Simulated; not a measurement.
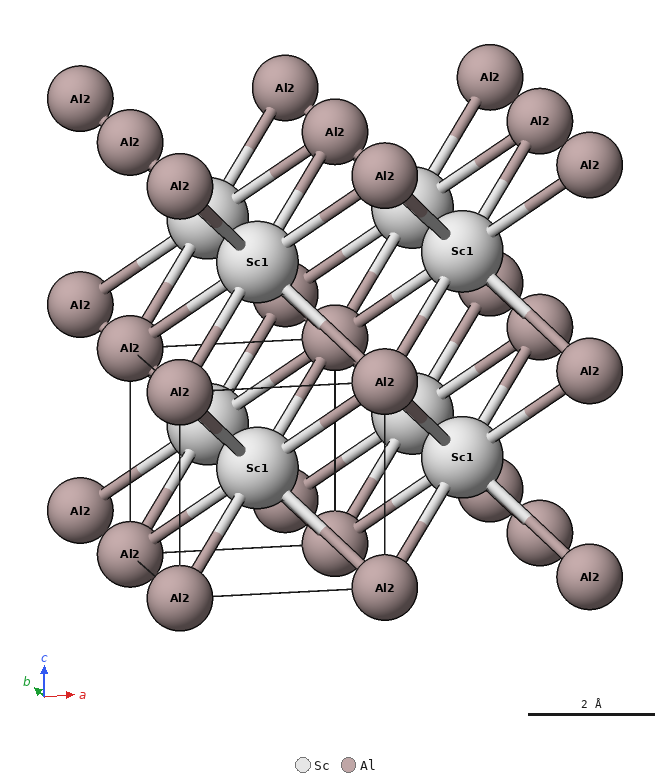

The input geometry (ball-and-stick view of the cell of the calculation, repeated 2 × 2 × 2, seen slightly off an axis; atoms are numbered from 1 in the order of the input). An atom can appear more than once, as a periodic image. Near neighbours in the periodic cell (some may lie outside the picture): Sc has 8 Al at 2.92 Å; Al has 8 Sc at 2.92 Å.

# Geometry relaxation of ScAl

The run: geometry relaxation of ScAl (Pm-3m, 2 atoms in the cell). Method and program: DFT PBEsol, scalar-relativistic, plane waves, PAW, no spin polarisation.

The structure derives from a Materials Project entry. It belongs to a series of runs on one base structure; here: relaxed kmesh: [6, 6, 6] Gamma-centred. Figures and captions count atoms from 1; the log counts them from 0 in places.

## Input file
```yaml
crystal:
  lattice:
    - [3.37034897, 0.0, 0.0]
    - [0.0, 3.37034897, 0.0]
    - [0.0, 0.0, 3.37034897]
  atoms:
    - { symbol: Sc, position: [0.5, 0.5, 0.5] }
    - { symbol: Al, position: [0.0, 0.0, 0.0] }
basis:
  ecutwfc: 420
kpoints:
  mp_grid: { grid: [6, 6, 6] }
hamiltonian:
  xc: pbesol
scf:
  occupations: { method: gaussian, width: 0.1 }
output:
  forces: true
  stress: true
  eigenvalues: true
relax:
  adjacent_minimum: "off"
  f_tol: 0.01
  max_steps: 60
  cell: { stress_tol: 0.05 }
```

Run as:
```bash
dft run input.yaml --threads 1 --pin off --max-ram 2560MiB --backend cpu --events-out ev --progress --plain --runs-dir out
```

## Log
```
Engine: dft, x86_64-unknown-linux-gnu
Pseudopotentials: kind: paw
Pseudopotential: Sc, paw, valence charge 11, recommended cutoff 420 eV (normal), Sc.paw
Pseudopotential: Al, paw, valence charge 3, recommended cutoff 420 eV (normal), Al.paw
Functional definition: PBEsol
  exchange = pbesol_x
  correlation = pbesol_c
Crystal: 2 atoms, lattice volume = 38.285 Å³
Basis set: ecut = 420 eV, 739 PW (Γ), exchange–correlation on 48×48×48 points (8 copies of the dense FFT grid, shifted against one another)
Bands: 11, of which v1, the nominal top of the filled ones, is band 7 counted from 1 (6 counted from 0)
Symmetry: 48 space group operations
Space group: Pm-3m (ITA 221), of the structure as read, at distance tolerance 3.4e-5 Å
k-points: 20 of 216
Non-local potential: Sc, projectors of the file, l = 0: 3, l = 1: 2, l = 2: 3, l = 3: 1
Non-local potential: Al, projectors of the file, l = 0: 2, l = 1: 2, l = 2: 1
PAW form: soft (Blöchl's): semilocal exchange-correlation on the pseudo side does not see the compensation charge
PAW frozen core: Sc, regenerated for the run's functional, and the local potential with it (the file was generated under x = pbe(κ = 0.804, μ = 0.2195149727645171), c = pbe(β = 0.06672455060314922))
PAW frozen core: Al, regenerated for the run's functional, and the local potential with it (the file was generated under x = pbe(κ = 0.804, μ = 0.2195149727645171), c = pbe(β = 0.06672455060314922))
PAW one-centre angular grid: Sc, 590 points (default); XC on 64 Gauss nodes
PAW one-centre angular grid: Al, 110 points (default); XC on 64 Gauss nodes
Initial density: superposition of atomic densities (neutral atoms: chi_scale 0, normalization atom), corrected by the library's trained network
Initial wavefunctions: pseudopotential atomic-orbital guess
Functional: x = pbesol(κ = 0.804, μ = 0.12345679012345678), c = pbesol(β = 0.046)
SCF iter   1: F=—  HF=-2636.845663 eV  |F-HF|=—  |Δ(HF+E_count)|=         —  Δρ=2.52e-3  dr2=3.68e-3  ethr=1.77e-3  ⟨swp⟩=5.0  Hψ=1166  notcnv=0
preconditioner: auto → none  [metal: Δε(μ)=0.088 eV  Ē_g=4.973 eV  σ=0.100 eV  W_gap=0.46  n_scr=6 (ndim 8)  ℏωp=14.7 eV  f_vac=0.000  D(μ)=1.24/eV (n_scr^D=6)  sad-step TF]
SCF iter   2: F=—  HF=-2636.844450 eV  |F-HF|=—  |Δ(HF+E_count)|=   1.21e-3  Δρ=1.59e-3  dr2=1.51e-3  ethr=2.63e-5  ⟨swp⟩=1.1  Hψ=381  notcnv=0
SCF iter   3: F=—  HF=-2636.843932 eV  |F-HF|=—  |Δ(HF+E_count)|=   5.19e-4  Δρ=1.37e-4  dr2=5.54e-6  ethr=1.08e-5  ⟨swp⟩=2.0  Hψ=280  notcnv=0
SCF iter   4: F=—  HF=-2636.843918 eV  |F-HF|=—  |Δ(HF+E_count)|=   1.35e-5  Δρ=9.91e-5  dr2=5.95e-6  ethr=3.96e-8  ⟨swp⟩=2.1  Hψ=343  notcnv=0
iter 5 did not close the SCF: its close was put off for the readings that it lacked (scf_convergence_deferred on its scf_iter line)
SCF iter   5: F=-2636.843916 eV  HF=-2636.843917 eV  |F-HF|=6.73e-8  |Δ(HF+E_count)|=   1.74e-6  Δρ=1.53e-5  dr2=9.04e-8  ethr=3.96e-8  ⟨swp⟩=2.8  Hψ=353  notcnv=0
SCF iter   6: F=-2636.843917 eV  HF=-2636.843917 eV  |F-HF|=3.12e-9  |Δ(HF+E_count)|=   2.35e-8  Δρ=3.80e-6  dr2=4.87e-9  ethr=6.46e-10  ⟨swp⟩=2.0  Hψ=704  notcnv=0
SCF 1 converged in 6 iterations: F = -2636.843917 eV  dr2 = 4.87e-9
  greatest PAW one-centre occupation: 0.998 electrons in one spin orbital (limit 2), on the Sc atom at site 0 (counted from 0), in its partial waves of l = 0
relax step   1: F+E_penalty+E_count = -2636.84391651 eV  Δ(F+E_penalty+E_count) = +0.000e0 eV  max|allowed force component| = 8.571e-30 eV/Å  Δτ_max = 0.0000 Å  P = -1.744 GPa  Ω = 38.285 Å³  (6 SCF iters, dr2 threshold 1.00e-7 eV, accepted)
Crystal: 2 atoms, lattice volume = 36.856 Å³
Initial density: handed on by an earlier stage of this run
Initial wavefunctions: those handed on with the density
iter 1 solved again at ethr=1.75e-6 eV; its pass at ethr=3.10e-3 eV (dr2=2.44e-4 eV) is discarded
SCF iter   1: F=—  HF=-2636.846486 eV  |F-HF|=—  |Δ(HF+E_count)|=         —  Δρ=8.01e-4  dr2=2.53e-4  ethr=1.75e-6  ⟨swp⟩=1.9  Hψ=1538  notcnv=0
preconditioner: auto → none  [insulator: Δε(μ)=0.104 eV  Ē_g=5.123 eV  σ=0.100 eV  W_gap=0.52  n_scr=6 (ndim 8)  ℏωp=15.0 eV  f_vac=0.000  D(μ)=1.14/eV (n_scr^D=6)  ε∞_Penn≈9.6]
SCF iter   2: F=—  HF=-2636.846372 eV  |F-HF|=—  |Δ(HF+E_count)|=   1.14e-4  Δρ=3.77e-4  dr2=5.00e-5  ethr=1.75e-6  ⟨swp⟩=1.1  Hψ=221  notcnv=0
SCF iter   3: F=—  HF=-2636.846360 eV  |F-HF|=—  |Δ(HF+E_count)|=   1.20e-5  Δρ=1.79e-4  dr2=1.81e-5  ethr=3.57e-7  ⟨swp⟩=2.2  Hψ=293  notcnv=0
SCF iter   4: F=-2636.846354 eV  HF=-2636.846354 eV  |F-HF|=8.87e-8  |Δ(HF+E_count)|=   5.17e-6  Δρ=1.98e-5  dr2=1.91e-7  ethr=1.43e-9  ⟨swp⟩=3.3  Hψ=936  notcnv=0
SCF 2 converged in 4 iterations: F = -2636.846354 eV  dr2 = 1.91e-7
relax step   2: F+E_penalty+E_count = -2636.84635437 eV  Δ(F+E_penalty+E_count) = -2.438e-3 eV  max|allowed force component| = 5.489e-29 eV/Å  Δτ_max = 0.0000 Å  P = +1.362 GPa  Ω = 36.856 Å³  energy of the carried Pulay correction = +3.047e-4 eV  (4 SCF iters, dr2 threshold 2.00e-7 eV, accepted)
Crystal: 2 atoms, lattice volume = 37.469 Å³
iter 1 solved again at ethr=3.29e-7 eV; its pass at ethr=3.10e-3 eV (dr2=4.61e-5 eV) is discarded
SCF iter   1: F=—  HF=-2636.848739 eV  |F-HF|=—  |Δ(HF+E_count)|=         —  Δρ=3.59e-4  dr2=5.46e-5  ethr=3.29e-7  ⟨swp⟩=2.0  Hψ=1536  notcnv=0
preconditioner: auto → none  [metal: Δε(μ)=0.088 eV  Ē_g=5.066 eV  σ=0.100 eV  W_gap=0.46  n_scr=6 (ndim 8)  ℏωp=14.9 eV  f_vac=0.000  D(μ)=1.20/eV (n_scr^D=6)]
SCF iter   2: F=—  HF=-2636.848718 eV  |F-HF|=—  |Δ(HF+E_count)|=   2.11e-5  Δρ=1.67e-4  dr2=1.03e-5  ethr=3.29e-7  ⟨swp⟩=1.8  Hψ=238  notcnv=0
SCF iter   3: F=—  HF=-2636.848714 eV  |F-HF|=—  |Δ(HF+E_count)|=   4.21e-6  Δρ=1.11e-4  dr2=7.21e-6  ethr=7.34e-8  ⟨swp⟩=2.7  Hψ=340  notcnv=0
SCF iter   4: F=-2636.848711 eV  HF=-2636.848711 eV  |F-HF|=5.84e-9  |Δ(HF+E_count)|=   2.07e-6  Δρ=7.95e-6  dr2=2.41e-8  ethr=1.43e-9  ⟨swp⟩=2.5  Hψ=792  notcnv=0
SCF 3 converged in 4 iterations: F = -2636.848711 eV  dr2 = 2.41e-8
relax step   3: F+E_penalty+E_count = -2636.84871149 eV  Δ(F+E_penalty+E_count) = -2.357e-3 eV  max|allowed force component| = 1.696e-29 eV/Å  Δτ_max = 0.0000 Å  P = -0.042 GPa  Ω = 37.469 Å³  energy of the carried Pulay correction = +1.726e-4 eV  (4 SCF iters, dr2 threshold 2.00e-7 eV, accepted)
Initial wavefunctions: pseudopotential atomic-orbital guess (no wavefunctions were taken with the density)
iter 1 solved again at ethr=4.88e-9 eV; its pass at ethr=3.10e-3 eV (dr2=6.83e-7 eV) is discarded
SCF iter   1: F=—  HF=-2636.848551 eV  |F-HF|=—  |Δ(HF+E_count)|=         —  Δρ=2.18e-5  dr2=4.49e-8  ethr=4.88e-9  ⟨swp⟩=3.0  Hψ=1851  notcnv=0
preconditioner: auto → none  [metal: Δε(μ)=0.089 eV  Ē_g=5.065 eV  σ=0.100 eV  W_gap=0.46  n_scr=6 (ndim 8)  ℏωp=14.9 eV  f_vac=0.000  D(μ)=1.20/eV (n_scr^D=6)]
SCF iter   2: F=—  HF=-2636.848554 eV  |F-HF|=—  |Δ(HF+E_count)|=   3.25e-6  Δρ=1.11e-5  dr2=1.30e-8  ethr=3.21e-10  ⟨swp⟩=2.3  Hψ=311  notcnv=0
SCF iter   3: F=—  HF=-2636.848554 eV  |F-HF|=—  |Δ(HF+E_count)|=   1.02e-8  Δρ=4.98e-6  dr2=1.31e-8  ethr=9.27e-11  ⟨swp⟩=2.1  Hψ=340  notcnv=0
SCF iter   4: F=—  HF=-2636.848554 eV  |F-HF|=—  |Δ(HF+E_count)|=   3.90e-9  Δρ=5.87e-7  dr2=1.44e-10  ethr=9.27e-11  ⟨swp⟩=2.8  Hψ=349  notcnv=0
SCF iter   5: F=—  HF=-2636.848554 eV  |F-HF|=—  |Δ(HF+E_count)|=  2.23e-11  Δρ=2.60e-7  dr2=3.35e-11  ethr=1.03e-12  ⟨swp⟩=2.0  Hψ=282  notcnv=0
SCF iter   6: F=-2636.848554 eV  HF=-2636.848554 eV  |F-HF|=3.18e-12  |Δ(HF+E_count)|=  1.05e-11  Δρ=8.94e-8  dr2=3.67e-12  ethr=1.00e-12  ⟨swp⟩=4.2  Hψ=731  notcnv=0
SCF 4 converged in 6 iterations: F = -2636.848554 eV  dr2 = 3.67e-12
relax step   4: F+E_penalty+E_count = -2636.84855392 eV  Δ(F+E_penalty+E_count) = +1.576e-4 eV  max|allowed force component| = 2.327e-29 eV/Å  Δτ_max = 0.0000 Å  P = -0.048 GPa  Ω = 37.469 Å³  stress off target by 4.82e-2 GPa  SCF on the basis re-selected at this cell (its energy is not comparable with the rows above)  (6 SCF iters)
```

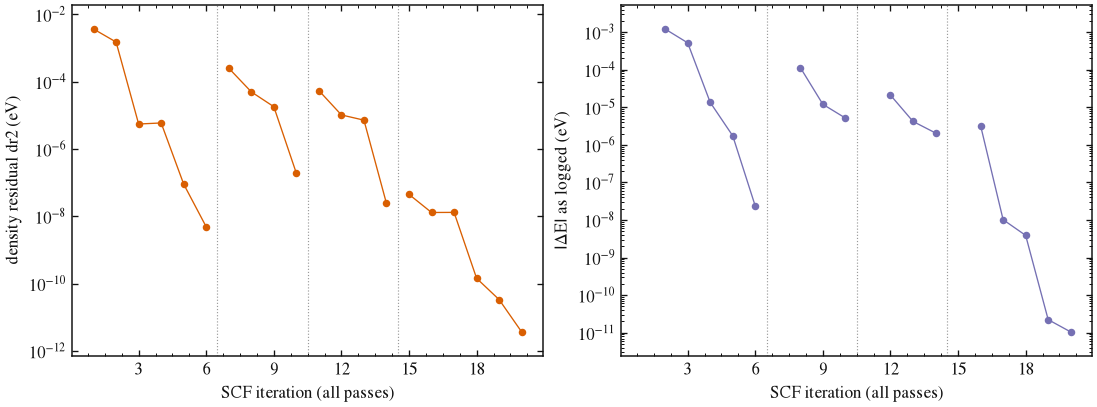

Convergence of the self-consistent field: density residual dr2 and size of the energy change against the SCF iteration. The dotted lines part the SCF passes of the relaxation: geometry steps, rejected trials and re-solves on a re-selected basis. The passes take 6, 4, 4 and 6 iterations.

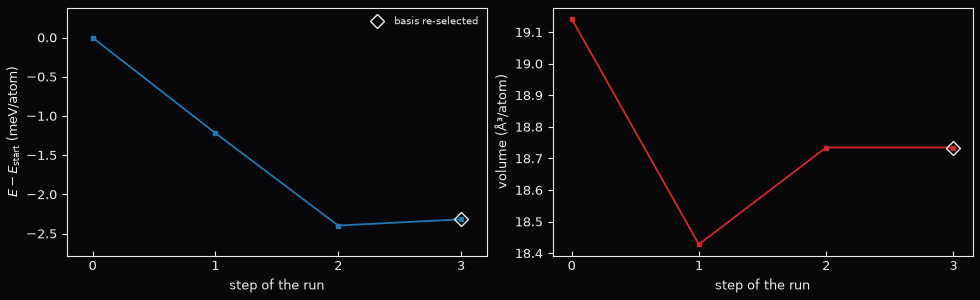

Progress of the relaxation, step by step (the first geometry is step 0 here and step 1 in the log).

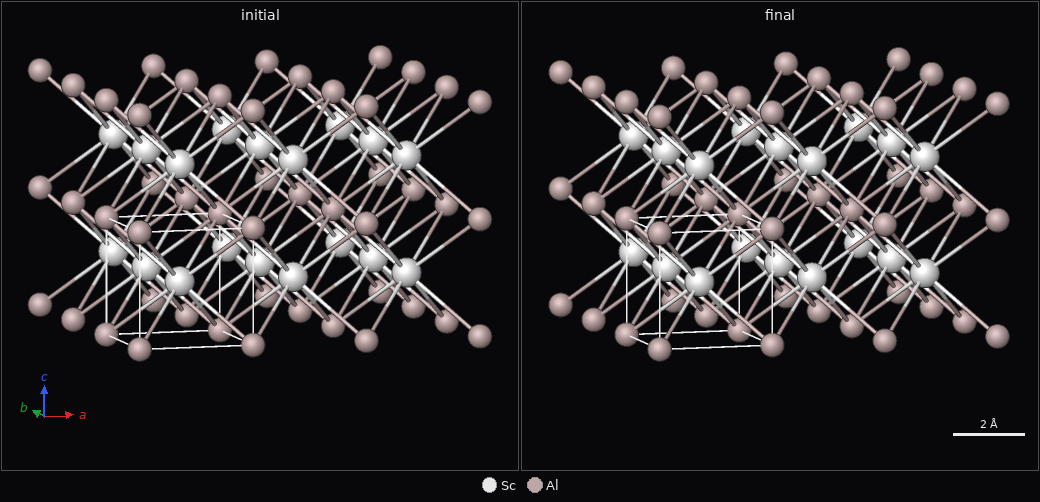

Before (left) and after (right) the relaxation, at one scale (ball-and-stick view of the cell of the calculation, repeated 3 × 3 × 2, seen slightly off an axis). The atoms keep their places relative to the cell (all moves are under 0.005 Å). The volume changes by −2.1 %, with a = b = c 3.370 → 3.346 Å (−0.7 %). Among the contacts that change: Sc1–Al2 2.919 → 2.898 Å. The space group stays Pm-3m (No. 221). After 2 geometry steps the energy has fallen by 2.4 meV per atom. All forces vanish by symmetry, so only the cell relaxes. The pressure goes from −1.74 to −0.05 GPa. A last SCF at the same geometry on a re-selected plane-wave basis shifts the energy by +0.1 meV per atom. (Atoms are counted from 1 in the order of the input.)

```
basis re-selected at this cell: Δ(F+E_penalty+E_count) = +1.576e-4 eV, ΔP = -0.006 GPa vs the last step (what re-selecting the basis moved, of the pressure what is left beyond the Pulay correction that the steps carried, after the strain that the cell walked since its last selection, with what the two solves' SCF thresholds leave and, on support functions, any second-order correction that the steps lacked; it is no measure of the basis error at this ecutwfc). This SCF's stress stands 4.82e-2 GPa from its target on what of the cell is left free (relax.cell.stress_tol is 5.00e-2 GPa) and its largest allowed force component is 2.33e-29 eV/Å (relax.f_tol is 1.00e-2 eV/Å): within both
SCF converged after 6 iterations
Free energy (F): -2636.848554 eV
Harris-Foulkes:  -2636.848554 eV  (|F-HF|=3.18e-12)
Internal energy: -2636.842566 eV  (E = F + TS)
E sigma→0 (E₀):  -2636.845560 eV
Entropy (-TS):   -0.005988 eV (-2.994 meV/atom)
Fermi energy:    9.808954 eV
--- Per-component energies (eV) ---
  E_band       = -147.498840
  E_kinetic    = 285.267741
  E_local      = -909.285135  (includes V_loc(G=0)·N_el)
  E_nonlocal   = 94.977164
  E_hartree    = 330.140231
  E_xc         = -143.400499
  E_vxc        = -158.583162  (∫ρ·V_xc dr)
  E_paw        = -1387.191866  (= ΣΔE_a)
  E_vpaw       = -120.155888  (= ΣTr[D̂ρ^β])
  E_aug_tail   = 0.000008  (compensation charges beyond the density's cutoff)
  E_ewald      = -907.498374
  E_core_change = 0.148164  (= ΣΔE_core)
  E_smearing   = -0.005988  (= −TS)
  E_closure    = 0.000000  (closes the sum)
  Σ components = -2636.848554   (vs F -2636.848554, Δ=0.00e0)
--- Forces (eV/Å), atoms counted from 1 ---
  atom   1  Sc    -0.00000000     0.00000000     0.00000000
  atom   2  Al    -0.00000000     0.00000000    -0.00000000
  max |Σ_I F_I| component: 4.60e-29 eV/Å
--- Stress (GPa, compression-positive) ---
       -0.048220       0.000000      -0.000000
        0.000000      -0.048220      -0.000000
       -0.000000      -0.000000      -0.048220
  P = ⅓ Tr σ = -0.0482 GPa (-0.482 kbar)
--- Band table (eV; the first three rows and the last of 20) ---
  k-point 0: bands = ["-39.3805", "-18.0568", "-18.0568", "-18.0568", "1.2483", "9.0752", "9.0752", "12.5599", "12.5599", "12.5599", "13.5966"]
  k-point 1: bands = ["-39.3763", "-18.1069", "-18.0523", "-18.0523", "1.6486", "8.5975", "9.2753", "11.7000", "11.7000", "12.6179", "12.9060"]
  k-point 2: bands = ["-39.3681", "-18.2057", "-18.0434", "-18.0434", "2.7804", "6.8517", "9.7488", "10.8760", "10.8760", "12.7380", "13.1536"]
  k-point 19: bands = ["-39.3324", "-18.1988", "-18.1988", "-18.1988", "7.1851", "7.1851", "7.1851", "9.4235", "12.7360", "12.7360", "12.7360"]
--- Relaxed structure (3 steps of the walk, 3 accepted, 1 SCFs on fresh bases) ---
  F+E_penalty+E_count = -2636.84855392 eV   max|allowed force component| = 2.327e-29 eV/Å   (the final SCF, on the basis selected at the relaxed cell)
  cell:  # Å, volume = 37.4692 Å³
    - [3.3462491359466493, -3.209883240645393e-34, -2.5679065925163143e-34]
    - [-3.209883240645393e-34, 3.3462491359466493, -3.209883240645393e-35]
    - [-2.5679065925163143e-34, -3.209883240645393e-35, 3.3462491359466493]
  atoms:
    - { symbol: Sc, position: [0.49999999999999994, 0.49999999999999994, 0.49999999999999994] }
    - { symbol: Al, position: [-7.381014647555444e-35, -4.166701817169513e-36, -4.761944933909253e-36] }
```

## Trajectory as extended XYZ (Å, eV, eV/Å), 4 frames, from step=1 to step=4
```
2
Lattice="3.3703 0.0000 0.0000 0.0000 3.3703 0.0000 0.0000 0.0000 3.3703" Properties=species:S:1:pos:R:3:forces:R:3 step=1 energy=-2636.84392 pressure_GPa=-1.74
Sc    1.6852    1.6852    1.6852    0.0000   0.0000   0.0000
Al    0.0000    0.0000    0.0000    0.0000   0.0000   0.0000
2
Lattice="3.3279 0.0000 0.0000 0.0000 3.3279 0.0000 0.0000 0.0000 3.3279" Properties=species:S:1:pos:R:3:forces:R:3 step=2 energy=-2636.84635 pressure_GPa=1.36
Sc    1.6640    1.6640    1.6640    0.0000   0.0000   0.0000
Al    0.0000    0.0000    0.0000    0.0000   0.0000   0.0000
2
Lattice="3.3462 0.0000 0.0000 0.0000 3.3462 0.0000 0.0000 0.0000 3.3462" Properties=species:S:1:pos:R:3:forces:R:3 step=3 energy=-2636.84871 pressure_GPa=-0.04
Sc    1.6731    1.6731    1.6731    0.0000   0.0000   0.0000
Al    0.0000    0.0000    0.0000    0.0000   0.0000   0.0000
2
Lattice="3.3462 0.0000 0.0000 0.0000 3.3462 0.0000 0.0000 0.0000 3.3462" Properties=species:S:1:pos:R:3:forces:R:3 step=4 energy=-2636.84855 pressure_GPa=-0.05
Sc    1.6731    1.6731    1.6731    0.0000   0.0000   0.0000
Al    0.0000    0.0000    0.0000    0.0000   0.0000   0.0000
```

## Key numbers

```tsv
quantity	value
outcome	converged
space group (tolerance 0.01 Å)	Pm-3m (221)
electrons treated	14
free energy	−2636.8486 eV
Fermi energy	9.809 eV
gap on the k-point mesh	none (metallic)
pressure	−0.05 GPa
final volume	37.47 Å³
largest force (length of the vector) at the end	under 0.001 eV/Å
final cell	a = 3.346 Å, b = 3.346 Å, c = 3.346 Å, α = 90.00°, β = 90.00°, γ = 90.00°
hardware	1 thread of Intel Xeon @ 2.50GHz (Skylake/Cascade Lake), 192 GiB of memory available, shared host
wall time	5.3 s
peak memory	0.35 GiB
```
